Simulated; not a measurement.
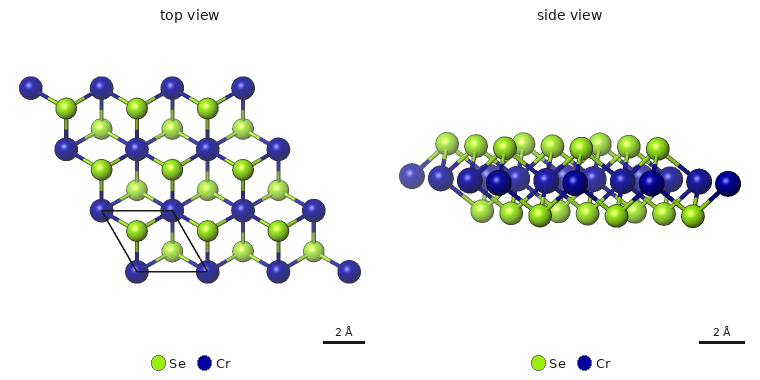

Monolayer CrSe2, seen from above and from the side.

Theory: DFT PBE+D3(BJ), scalar-relativistic, plane waves, PAW. Cutoff 420 eV, 24 × 24 k-points, Gaussian smearing 0.05 eV, dipole correction. Collinear spin, net moment 2.2 μB a cell; the stability of this spin state wasn't checked. No Hubbard term, so a correlated insulator may come out metallic. The run warns that the functional's potential is rough in the thin density of the vacuum, where the tip is; weak contrasts and barriers may feel it.

Model: Tersoff–Hamann, s-wave tip, no tip–sample forces. Bias windows are sharp sums over the levels of the k mesh.

Input file:

```yaml
crystal:
  lattice:
    - [3.4702697674, 0.0, 0.0]
    - [-1.7351348837, 3.0053417765, 0.0]
    - [0.0, 0.0, 19.984509347]
  atoms:
    - { symbol: Se, position: [0.6666666667, 0.3333333333, 0.4252182952], spin: -0.18 }
    - { symbol: Cr, position: [0.0, 0.0, 0.5000000034], spin: 2.65 }
    - { symbol: Se, position: [0.3333333333, 0.6666666667, 0.5747817015], spin: -0.18 }
basis:
  ecutwfc: 420.0
  fft_grid_basis: typed
kpoints:
  mp_grid: { grid: [24, 24, 1] }
hamiltonian:
  xc: pbe
  dispersion: d3bj
  pseudopotentials: { kind: paw }
scf:
  occupations: { method: gaussian, width: 0.05 }
output:
  forces: true
  eigenvalues: true
  populations: true
  band_densities:
    - { e_range: [-2.0, -1.0] }
    - { e_range: [-1.0, -0.5] }
    - { e_range: [-0.5, -0.25] }
    - { e_range: [-0.25, 0.0] }
    - { e_range: [0.0, 0.25] }
    - { e_range: [0.25, 0.5] }
    - { e_range: [0.5, 1.0] }
    - { e_range: [1.0, 1.5] }
  band_residual_tolerance: 1.0e-05
  write_potential: true
  elf: true
  write_density: true
  volumetric_format: npy
efield:
  axis: 3
  dipole_correction: true
  ramp_width: 0.04
magnetization:
  spin_polarized: true
checkpoint:
  read: start.run
  write: ck
  compress: false
  write_wavefunctions: false
  write_every: 100000
```

Command:

```sh
dft run input.yaml --threads 1 --pin off --max-ram 2211MiB --backend cpu --events-out ev --progress --plain --runs-dir out
```

Run time of this step alone (it restarts from the relaxed density): 110 s on 1 thread of Arm Neoverse V2, on a shared host, peak memory 0.78 GiB.

What does a constant-current image at a set point of 3.0 × 10⁻⁶ e/Å³ show at −0.25 V?

The brightest spots lie over the top Se atoms; the darkest points are over the Cr atoms 1.5 Å below the top plane. The corrugation is 32 pm at a mean tip height of 3.5 Å.

What does a constant-current image at a set point of 1.9 × 10⁻⁵ e/Å³ show at +1.50 V?

The brightest spots lie over the top Se atoms; the darkest points are over the Cr atoms 1.5 Å below the top plane. The corrugation is 19 pm at a mean tip height of 3.5 Å.

The computed images, with the atoms seen from above drawn over one corner (deeper ones smaller):

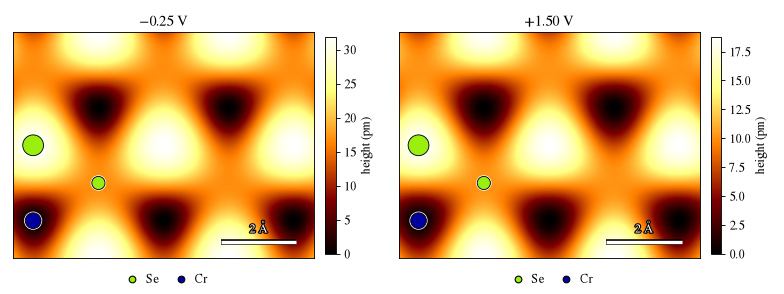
